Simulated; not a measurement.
**Geometry relaxation, with input and output: Y₂C (part 1 of 2)**

System: Y₂C (R-3m, 3 atoms in the cell).
Method: DFT PBE, scalar-relativistic, plane waves, PAW, no spin polarisation.

The structure derives from an entry of the Crystallography Open Database.

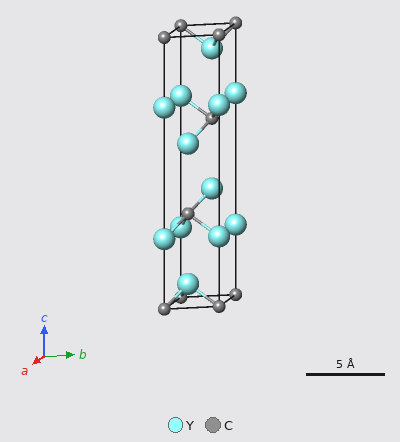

*The structure as given in the input (ball-and-stick view of the cell 3 times as large as that of the calculation, set on its symmetry axes, seen slightly off an axis). An atom can appear more than once, as a periodic image.*

Near neighbours in the periodic cell (some may lie outside the picture): Y has 3 C at 2.49 Å; C has 6 Y at 2.49 Å.

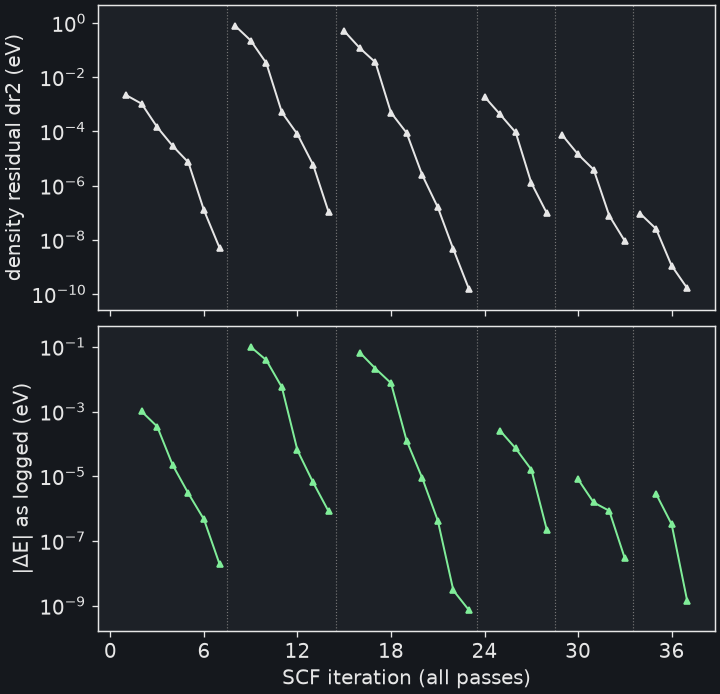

*Convergence of the self-consistent field: density residual dr2 and size of the energy change against the SCF iteration. The dotted lines part the SCF passes of the relaxation: geometry steps, rejected trials and re-solves on a re-selected basis.*

The 6 passes take 4 to 9 iterations each, 37 in all.

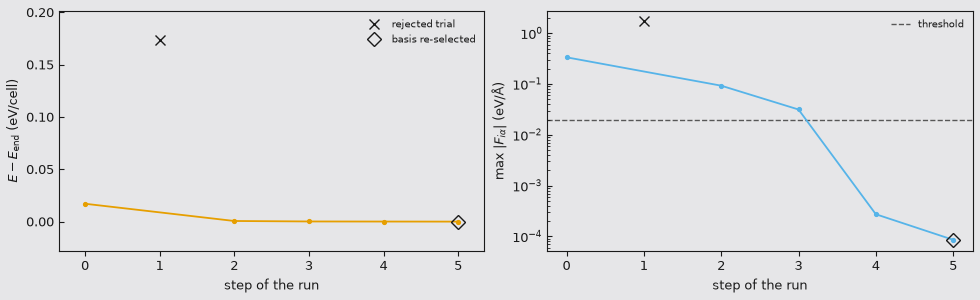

*Progress of the relaxation, step by step (the first geometry is step 0 here and step 1 in the log).*

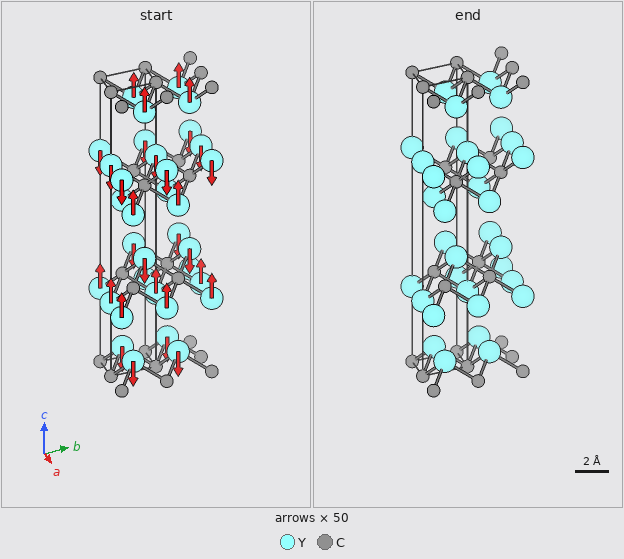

*Before (left) and after (right) the relaxation, at one scale (ball-and-stick view of the cell 3 times as large as that of the calculation, set on its symmetry axes, repeated 2 × 2 × 1, seen slightly off an axis). The red arrows give the displacements (without the part carried along by the change of the cell), magnified 50 times.*

The largest moves relative to the cell, 0.032 Å, are those of Y1 and Y2. C stays in place. The drawn cell changes at constant volume: a = b 3.625 → 3.594 Å (−0.9 %), c 17.964 → 18.278 Å (+1.7 %). Among the contacts that change: Y1–C3 2.493 → 2.473 Å. The space group stays R-3m (No. 166). The energy falls by 17.0 meV per cell of the calculation in 4 geometry steps. The largest force component goes from 0.34 to under 0.0001 eV/Å. Pressure: −0.12 GPa at the start and 0.93 GPa at the end. The line search rejected the trial step at point 1 (counted from 0) and went back. A last SCF at the same geometry on a re-selected plane-wave basis shifts the energy by −0.1 meV per cell of the calculation. (Atoms are counted from 1 in the order of the input.)

These pictures come from the run below.

The input
```yaml
crystal:
  lattice:
    - [1.8124196242, 1.0464009579, 5.9880012795]
    - [-1.8124196242, 1.0464009579, 5.9880012795]
    - [0.0, -2.0928019158, 5.9880012795]
  atoms:
    - { symbol: "Y", position: [0.25793, 0.25793, 0.25793] }
    - { symbol: "Y", position: [0.74207, 0.74207, 0.74207] }
    - { symbol: C, position: [0.0, 0.0, 0.0] }
basis:
  ecutwfc: 420
  ecutrho_ratio: 4
kpoints:
  mp_grid: { grid: [12, 12, 12] }
hamiltonian:
  xc: pbe
scf:
  occupations: { method: gaussian, width: 0.05 }
output:
  forces: true
  stress: true
  eigenvalues: true
relax:
  f_tol: 0.02
  max_steps: 40
  cell: { stress_tol: 0.2, fix: [volume] }
```

Launch command:
```bash
dft run input.yaml --threads 4 --pin off --max-ram 9216MiB --backend cpu --events-out ev --progress --plain --runs-dir out
```

Log
```
basis.fft_grid_basis auto: the FFT boxes are laid along the combinations [[1, 0, -1], [0, 1, -1], [0, 0, 1]] of the cell's own vectors, 3.625, 3.625 and 6.343 Å long. The dense box has 25×25×45 points. Along the cell's own vectors, as sized, it would have 45×45×45, 3.24 times as many. Of the 12 symmetry operations that the crystal satisfies within crystal.symmetry.tolerance (time reversal apart; of a slab, those that keep its plane) the dense box along the cell's own vectors carries 12, and the one as laid loses 8 of those. basis.fft_grid_basis: typed keeps the cell's own vectors: state it where this run's energies or levels are differenced outside the engine with another run's, or held beside a run that keeps those vectors.
Engine: dft, aarch64-unknown-linux-gnu
Pseudopotentials: kind: paw
Pseudopotential: Y, paw, valence charge 11, recommended cutoff 420 eV (normal), Y.paw
Pseudopotential: C, paw, valence charge 4, recommended cutoff 420 eV (normal), C.paw
Functional definition: PBE
  parameter kappa = 0.804
  parameter beta = 0.06672455060314922
  exchange = pbe_x(kappa = kappa, mu = beta*pi^2/3)
  correlation = pbe_c(beta = beta)
Crystal: 3 atoms, lattice volume = 68.138 Å³
Basis set: ecut = 420 eV, 1299 PW (Γ), FFT grids on a1−a3, a2−a3, a3, exchange–correlation on 50×50×90 points (8 copies of the dense FFT grid, shifted against one another)
Bands: 17, of which v1, the nominal top of the filled ones, is band 13 counted from 1 (12 counted from 0)
Symmetry: 12 space group operations
Space group: R-3m (ITA 166), of the structure as read, at distance tolerance 4.1e-5 Å
k-points: 189 of 1728
Non-local potential: Y, projectors of the file, l = 0: 3, l = 1: 2, l = 2: 2, l = 3: 1
Non-local potential: C, projectors of the file, l = 0: 2, l = 1: 2, l = 2: 1
PAW form: soft (Blöchl's): semilocal exchange-correlation on the pseudo side does not see the compensation charge
PAW one-centre angular grid: Y, 590 points (default); XC on 64 Gauss nodes
PAW one-centre angular grid: C, 110 points (default); XC on 64 Gauss nodes
Initial density: superposition of atomic densities (neutral atoms: chi_scale 0, normalization atom), corrected by the library's trained network
Initial wavefunctions: pseudopotential atomic-orbital guess
Functional: x = pbe(κ = 0.804, μ = 0.2195149727645171), c = pbe(β = 0.06672455060314922)
SCF iter   1: F=—  HF=-7949.187127 eV  |F-HF|=—  |Δ(HF+E_count)|=         —  Δρ=1.69e-3  dr2=2.19e-3  ethr=1.77e-3  ⟨swp⟩=4.7  Hψ=14382  notcnv=0
preconditioner: auto → Kerker (q_TF=auto, 2.324 Å⁻¹)  [metal: Δε(μ)=0.008 eV  Ē_g=4.990 eV  σ=0.050 eV  W_gap=0.09  n_scr=16 (ndim 8)  ℏωp=14.2 eV  f_vac=0.000  D(μ)=3.74/eV (n_scr^D=30)]
SCF iter   2: F=—  HF=-7949.186118 eV  |F-HF|=—  |Δ(HF+E_count)|=   1.01e-3  Δρ=1.16e-3  dr2=1.05e-3  ethr=8.41e-6  ⟨swp⟩=2.0  Hψ=6214  notcnv=0
SCF iter   3: F=—  HF=-7949.186463 eV  |F-HF|=—  |Δ(HF+E_count)|=   3.45e-4  Δρ=3.98e-4  dr2=1.44e-4  ethr=4.04e-6  ⟨swp⟩=2.3  Hψ=4340  notcnv=0
SCF iter   4: F=—  HF=-7949.186441 eV  |F-HF|=—  |Δ(HF+E_count)|=   2.20e-5  Δρ=2.14e-4  dr2=2.88e-5  ethr=5.54e-7  ⟨swp⟩=2.1  Hψ=4009  notcnv=0
SCF iter   5: F=—  HF=-7949.186438 eV  |F-HF|=—  |Δ(HF+E_count)|=   2.96e-6  Δρ=1.13e-4  dr2=7.20e-6  ethr=1.11e-7  ⟨swp⟩=2.0  Hψ=3932  notcnv=0
SCF iter   6: F=—  HF=-7949.186437 eV  |F-HF|=—  |Δ(HF+E_count)|=   4.67e-7  Δρ=1.15e-5  dr2=1.24e-7  ethr=2.77e-8  ⟨swp⟩=3.0  Hψ=5795  notcnv=0
SCF iter   7: F=-7949.186437 eV  HF=-7949.186437 eV  |F-HF|=1.06e-9  |Δ(HF+E_count)|=   1.94e-8  Δρ=2.29e-6  dr2=5.10e-9  ethr=3.85e-10  ⟨swp⟩=4.9  Hψ=11940  notcnv=0
SCF 1 converged in 7 iterations: F = -7949.186437 eV  dr2 = 5.10e-9
  greatest PAW one-centre occupation: 0.993 electrons in one spin orbital (limit 2), on the Y atom at site 1 (counted from 0), in its partial waves of l = 0
relax step   1: F+E_penalty+E_count = -7949.18643749 eV  Δ(F+E_penalty+E_count) = +0.000e0 eV  max|allowed force component| = 3.364e-1 eV/Å  Δτ_max = 0.0000 Å  P = -0.121 GPa  Ω = 68.138 Å³  fix = [volume]  reactions: volume -0.121 GPa  (7 SCF iters, dr2 threshold 1.00e-7 eV, accepted)
Basis set: ecut = 420 eV, 1305 PW (Γ), FFT grids on a1−a3, a2−a3, a3, exchange–correlation on 50×50×90 points (8 copies of the dense FFT grid, shifted against one another)
Initial density: handed on by an earlier stage of this run
Initial wavefunctions: those handed on with the density
iter 1 solved again at ethr=3.00e-3 eV; its pass at ethr=3.10e-3 eV (dr2=7.80e-1 eV) is discarded
SCF iter   1: F=—  HF=-7949.174299 eV  |F-HF|=—  |Δ(HF+E_count)|=         —  Δρ=1.80e-2  dr2=7.86e-1  ethr=3.00e-3  ⟨swp⟩=1.0  Hψ=23484  notcnv=0
preconditioner: auto → Kerker (q_TF=auto, 2.324 Å⁻¹)  [metal: Δε(μ)=0.007 eV  Ē_g=5.432 eV  σ=0.050 eV  W_gap=0.08  n_scr=16 (ndim 8)  ℏωp=14.2 eV  f_vac=0.000  D(μ)=2.85/eV (n_scr^D=28)]
SCF iter   2: F=—  HF=-7949.074226 eV  |F-HF|=—  |Δ(HF+E_count)|=   1.00e-1  Δρ=8.23e-3  dr2=2.25e-1  ethr=3.00e-3  ⟨swp⟩=1.5  Hψ=3384  notcnv=0
SCF iter   3: F=—  HF=-7949.035371 eV  |F-HF|=—  |Δ(HF+E_count)|=   3.89e-2  Δρ=3.10e-3  dr2=3.32e-2  ethr=8.67e-4  ⟨swp⟩=2.0  Hψ=5174  notcnv=0
SCF iter   4: F=—  HF=-7949.029736 eV  |F-HF|=—  |Δ(HF+E_count)|=   5.64e-3  Δρ=1.01e-3  dr2=5.02e-4  ethr=1.28e-4  ⟨swp⟩=2.0  Hψ=4736  notcnv=0
SCF iter   5: F=—  HF=-7949.029673 eV  |F-HF|=—  |Δ(HF+E_count)|=   6.30e-5  Δρ=2.32e-4  dr2=7.82e-5  ethr=1.93e-6  ⟨swp⟩=2.1  Hψ=4236  notcnv=0
SCF iter   6: F=—  HF=-7949.029666 eV  |F-HF|=—  |Δ(HF+E_count)|=   6.52e-6  Δρ=4.86e-5  dr2=5.93e-6  ethr=3.01e-7  ⟨swp⟩=2.0  Hψ=4146  notcnv=0
SCF iter   7: F=-7949.029665 eV  HF=-7949.029665 eV  |F-HF|=7.57e-9  |Δ(HF+E_count)|=   8.18e-7  Δρ=1.05e-5  dr2=1.05e-7  ethr=1.15e-9  ⟨swp⟩=3.2  Hψ=12707  notcnv=0
SCF 2 converged in 7 iterations: F = -7949.029665 eV  dr2 = 1.05e-7
relax step   2: F+E_penalty+E_count = -7949.02966529 eV  Δ(F+E_penalty+E_count) = +1.568e-1 eV  max|allowed force component| = 1.704e0 eV/Å  Δτ_max = 0.1378 Å  P = +5.727 GPa  Ω = 68.138 Å³  energy of the carried Pulay correction = +1.011e-17 eV  fix = [volume]  (7 SCF iters, dr2 threshold 3.00e-7 eV, rejected (line search))
Basis set: ecut = 420 eV, 1317 PW (Γ), FFT grids on a1−a3, a2−a3, a3, exchange–correlation on 50×50×90 points (8 copies of the dense FFT grid, shifted against one another)
iter 1 solved again at ethr=1.88e-3 eV; its pass at ethr=3.10e-3 eV (dr2=4.89e-1 eV) is discarded
SCF iter   1: F=—  HF=-7949.298750 eV  |F-HF|=—  |Δ(HF+E_count)|=         —  Δρ=1.54e-2  dr2=5.01e-1  ethr=1.88e-3  ⟨swp⟩=1.0  Hψ=22256  notcnv=0
preconditioner: auto → Kerker (q_TF=auto, 2.324 Å⁻¹)  [metal: Δε(μ)=0.003 eV  Ē_g=4.824 eV  σ=0.050 eV  W_gap=0.04  n_scr=16 (ndim 8)  ℏωp=14.2 eV  f_vac=0.000  D(μ)=3.33/eV (n_scr^D=28)]
SCF iter   2: F=—  HF=-7949.232010 eV  |F-HF|=—  |Δ(HF+E_count)|=   6.67e-2  Δρ=6.35e-3  dr2=1.18e-1  ethr=1.88e-3  ⟨swp⟩=2.0  Hψ=4102  notcnv=0
SCF iter   3: F=—  HF=-7949.210634 eV  |F-HF|=—  |Δ(HF+E_count)|=   2.14e-2  Δρ=2.83e-3  dr2=3.52e-2  ethr=4.53e-4  ⟨swp⟩=2.0  Hψ=4964  notcnv=0
SCF iter   4: F=—  HF=-7949.203051 eV  |F-HF|=—  |Δ(HF+E_count)|=   7.58e-3  Δρ=9.99e-4  dr2=4.91e-4  ethr=1.35e-4  ⟨swp⟩=2.2  Hψ=4851  notcnv=0
SCF iter   5: F=—  HF=-7949.202925 eV  |F-HF|=—  |Δ(HF+E_count)|=   1.27e-4  Δρ=2.26e-4  dr2=8.84e-5  ethr=1.89e-6  ⟨swp⟩=2.5  Hψ=5613  notcnv=0
SCF iter   6: F=—  HF=-7949.202916 eV  |F-HF|=—  |Δ(HF+E_count)|=   8.91e-6  Δρ=4.49e-5  dr2=2.48e-6  ethr=3.40e-7  ⟨swp⟩=2.0  Hψ=4151  notcnv=0
SCF iter   7: F=—  HF=-7949.202916 eV  |F-HF|=—  |Δ(HF+E_count)|=   4.30e-7  Δρ=1.26e-5  dr2=1.59e-7  ethr=9.53e-9  ⟨swp⟩=2.1  Hψ=4128  notcnv=0
SCF iter   8: F=—  HF=-7949.202916 eV  |F-HF|=—  |Δ(HF+E_count)|=   2.96e-9  Δρ=2.24e-6  dr2=4.49e-9  ethr=6.11e-10  ⟨swp⟩=2.1  Hψ=4035  notcnv=0
SCF iter   9: F=-7949.202916 eV  HF=-7949.202916 eV  |F-HF|=2.18e-11  |Δ(HF+E_count)|=  7.28e-10  Δρ=4.49e-7  dr2=1.53e-10  ethr=1.85e-12  ⟨swp⟩=4.2  Hψ=11290  notcnv=0
SCF 3 converged in 9 iterations: F = -7949.202916 eV  dr2 = 1.53e-10
relax step   3: F+E_penalty+E_count = -7949.20291613 eV  Δ(F+E_penalty+E_count) = -1.648e-2 eV  max|allowed force component| = 9.294e-2 eV/Å  Δτ_max = 0.0259 Å  P = +0.702 GPa  Ω = 68.138 Å³  energy of the carried Pulay correction = -5.057e-18 eV  fix = [volume]  reactions: volume +0.702 GPa  (9 SCF iters, accepted)
iter 1 solved again at ethr=7.45e-6 eV; its pass at ethr=3.10e-3 eV (dr2=1.94e-3 eV) is discarded
```

Run time: the PBE fixed-volume relaxation behind this (3 atoms in its input) took 18 s of wall time on 4 threads of Arm Neoverse V2, with a peak memory of 0.51 GiB. The host was shared, and the program was a development build.
